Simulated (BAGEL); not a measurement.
**PBE0/def2-SVPD (density fitting with qzvpp-jkfit) run of CHCl2F (dichlorofluoromethane)**

Aim: the energy change on altering one bond length of CHCl2F (dichlorofluoromethane) at PBE0/def2-SVPD (density fitting with qzvpp-jkfit), from 2 runs. 

The results are computed with BAGEL 1.2.2.

21 further runs of the same task are left out: 21 set aside as unsound or not needed.

**Measured values to compare with.**

From NIST CCCBDB, for the gas: dipole moment 1.29 D.

How close the calculation comes is told below.

**1. The system as given**

CHCl2F has 5 atoms, charge 0, and is taken as a singlet. As SMILES, `FC(Cl)Cl`. Geometry: relaxed at PBE0-D4/def2-TZVP.

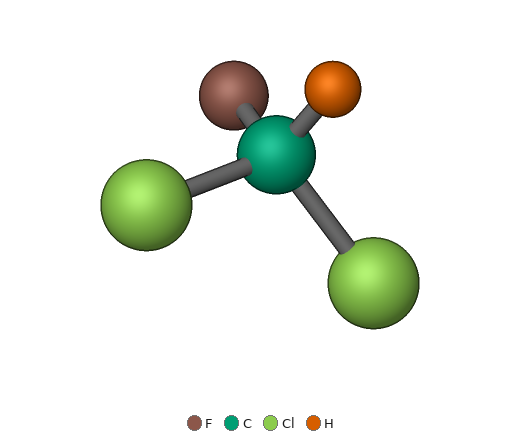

The structure, seen from a chosen angle (fluorine brown, carbon teal, chlorine green, hydrogen orange).

**2. The energy at PBE0/def2-SVPD (density fitting with qzvpp-jkfit)**

Input file input.json:

```json
{ "bagel" : [

{
  "title" : "molecule",
  "basis" : "def2-svpd.json",
  "df_basis" : "qzvpp-jkfit",
  "angstrom" : true,
  "geometry" : [
    { "atom" : "F", "xyz" : [      -0.590600,       0.132500,       1.230400 ] },
    { "atom" : "C", "xyz" : [       0.006400,       0.099400,       0.030700 ] },
    { "atom" : "Cl", "xyz" : [       1.459900,      -0.886800,       0.126900 ] },
    { "atom" : "Cl", "xyz" : [      -1.120400,      -0.525200,      -1.167100 ] },
    { "atom" : "H", "xyz" : [       0.294600,       1.106400,      -0.262500 ] }
  ]
},

{ "title" : "ks", "xc_func" : "pbe0" },

{ "title" : "print", "file" : "orbitals.molden", "orbitals" : true }

]}
```

The basis set def2-SVPD is read from a file made from the Basis Set Exchange's data (not shown).

On the command line:

```sh
$ BAGEL_NUM_THREADS=1 BAGEL input.json > input.out
```

The log of the run:

```text
* using 1 threads per process

  ===============================================================
  ===============================================================

  *** Geometry ***

  { "atom" : "F", "xyz" : [     -1.116072,      0.250389,      2.325119 ] },
  { "atom" : "C", "xyz" : [      0.012094,      0.187839,      0.058015 ] },
  { "atom" : "Cl", "xyz" : [      2.758811,     -1.675809,      0.239806 ] },
  { "atom" : "Cl", "xyz" : [     -2.117249,     -0.992484,     -2.205499 ] },
  { "atom" : "H", "xyz" : [      0.556713,      2.090793,     -0.496053 ] },

  Number of auxiliary basis functions:      426

  Since a DF basis is specified, we compute 2- and 3-index integrals:
    o Being stored without compression. Storage requirement is 0.038 GB

  Number of basis functions:      105
  Number of electrons      :       50

    * METHOD: MOLECULE                             0.19

  *** Kohn-Sham DFT ***

    * Removing 8759 points whose weight is below 1.00e-10
    * Grid points: 65771

  === Nuclear Repulsion ===
   211.9542605243

       - DIIS with orbital gradients will be used.

  === KS iteration (pbe0 / def2-svpd.json) ===
      0      -1036.49203047          0.09698321           0.29
      1      -1027.47080453          0.14902763           0.28
      2      -1029.95412692          0.15363049           0.28
      3      -1053.67633981          0.07065071           0.28
      4      -1053.89709651          0.09035647           0.28
      5      -1057.91423576          0.01803624           0.28
      6      -1058.05052454          0.01256148           0.28
      7      -1058.10669096          0.00571811           0.29
      8      -1058.12177902          0.00241480           0.28
      9      -1058.12432834          0.00060790           0.28
     10      -1058.12454424          0.00007458           0.28
     11      -1058.12454867          0.00002017           0.29
     12      -1058.12454889          0.00000309           0.31
     13      -1058.12454889          0.00000183           0.34
     14      -1058.12454889          0.00000041           0.39
     15      -1058.12454889          0.00000027           0.34
     16      -1058.12454889          0.00000004           0.37
     17      -1058.12454889          0.00000001           0.35
     18      -1058.12454889          0.00000001           0.33
    * SCF iteration converged.

    * Permanent dipole moment:
           (   -0.158997,    -0.433015,     0.196056) a.u.

    * METHOD: KS                                   6.14

    * METHOD: PRINT                                0.03

  ===============================================================
```

Wall time 6.6 s (1 thread of Arm Neoverse V1, shared host); peak memory 0.35 GiB.

**3. The distorted shape**

Input file calc.json:

```json
{ "bagel" : [

{
  "title" : "molecule",
  "basis" : "def2-svpd.json",
  "df_basis" : "qzvpp-jkfit",
  "angstrom" : "true",
  "geometry" : [
    { "atom" : "F", "xyz" : [      -0.889116,       0.149051,       1.830283 ] },
    { "atom" : "C", "xyz" : [       0.006400,       0.099400,       0.030700 ] },
    { "atom" : "Cl", "xyz" : [       1.459900,      -0.886800,       0.126900 ] },
    { "atom" : "Cl", "xyz" : [      -1.120400,      -0.525200,      -1.167100 ] },
    { "atom" : "H", "xyz" : [       0.294600,       1.106400,      -0.262500 ] }
  ]
},

{
  "title" : "ks",
  "xc_func" : "pbe0"
},

{
  "title" : "print",
  "file" : "orbitals.molden",
  "orbitals" : "true"
}

]}
```

The basis set def2-SVPD is read from a file made from the Basis Set Exchange's data (not shown).

On the command line:

```sh
$ BAGEL_NUM_THREADS=1 BAGEL calc.json > calc.out
```

The log of the run:

```text
* using 1 threads per process

  ===============================================================
  ===============================================================

  *** Geometry ***

  { "atom" : "F", "xyz" : [     -1.680186,      0.281666,      3.458734 ] },
  { "atom" : "C", "xyz" : [      0.012094,      0.187839,      0.058015 ] },
  { "atom" : "Cl", "xyz" : [      2.758811,     -1.675809,      0.239806 ] },
  { "atom" : "Cl", "xyz" : [     -2.117249,     -0.992484,     -2.205499 ] },
  { "atom" : "H", "xyz" : [      0.556713,      2.090793,     -0.496053 ] },

  Number of auxiliary basis functions:      426

  Since a DF basis is specified, we compute 2- and 3-index integrals:
    o Being stored without compression. Storage requirement is 0.038 GB

  Number of basis functions:      105
  Number of electrons      :       50

    * METHOD: MOLECULE                             0.19

  *** Kohn-Sham DFT ***

    * Removing 7976 points whose weight is below 1.00e-10
    * Grid points: 66554

  === Nuclear Repulsion ===
   193.1490955546

       - DIIS with orbital gradients will be used.

  === KS iteration (pbe0 / def2-svpd.json) ===
      0      -1032.89840621          0.09311224           0.32
      1      -1000.41265475          0.16643967           0.30
      2      -1017.19202713          0.11155378           0.31
      3      -1041.60198695          0.14765933           0.30
      4      -1055.40616874          0.05816952           0.30
      5      -1053.13739871          0.07240596           0.30
      6      -1056.71500807          0.04280962           0.31
      7      -1057.17039713          0.03359106           0.30
      8      -1057.64897379          0.02451496           0.30
      9      -1057.97166461          0.00883106           0.30
     10      -1058.01552894          0.00377348           0.30
     11      -1058.02337948          0.00066664           0.30
     12      -1058.02377075          0.00024174           0.30
     13      -1058.02379492          0.00013117           0.30
     14      -1058.02380334          0.00006378           0.30
     15      -1058.02380659          0.00000509           0.31
     16      -1058.02380661          0.00000219           0.31
     17      -1058.02380661          0.00000124           0.30
     18      -1058.02380661          0.00000074           0.30
     19      -1058.02380661          0.00000046           0.30
     20      -1058.02380661          0.00000011           0.30
     21      -1058.02380661          0.00000013           0.31
     22      -1058.02380661          0.00000001           0.31
     23      -1058.02380661          0.00000001           0.31
    * SCF iteration converged.

    * Permanent dipole moment:
           (   -0.690105,    -0.126091,     1.340872) a.u.

    * METHOD: KS                                   7.63

    * METHOD: PRINT                                0.03

  ===============================================================
```

It took 8.1 s on 1 thread of Arm Neoverse V1, shared host; peak memory 0.35 GiB.

**4. Summary of results**

Level: PBE0/def2-SVPD (density fitting with qzvpp-jkfit).

| quantity | value |
| --- | --- |
| first shape: total energy | -1058.12455 Eh |
| first shape: dipole moment | 1.27 D |
| first shape: HOMO energy | -9.28 eV |
| first shape: LUMO energy | -0.53 eV |
| first shape: HOMO–LUMO gap | 8.76 eV |
| distorted shape: total energy | -1058.02381 Eh |
| distorted shape: dipole moment | 3.85 D |
| distorted shape: HOMO energy | -9.85 eV |
| distorted shape: LUMO energy | -3.98 eV |
| distorted shape: HOMO–LUMO gap | 5.86 eV |
| energy change with the F1–C2 bond stretched from 1.340 to 2.011 Å | 2.741 eV |

What this shows: With the F1–C2 bond stretched from 1.340 to 2.011 Å the energy rises by 2.74 eV (264 kJ/mol). The first shape isn't relaxed at this level, so the change isn't measured from a minimum. The measured dipole moment is 1.29 D (NIST CCCBDB); the computed value is 0.02 D (1.2 %) too low.
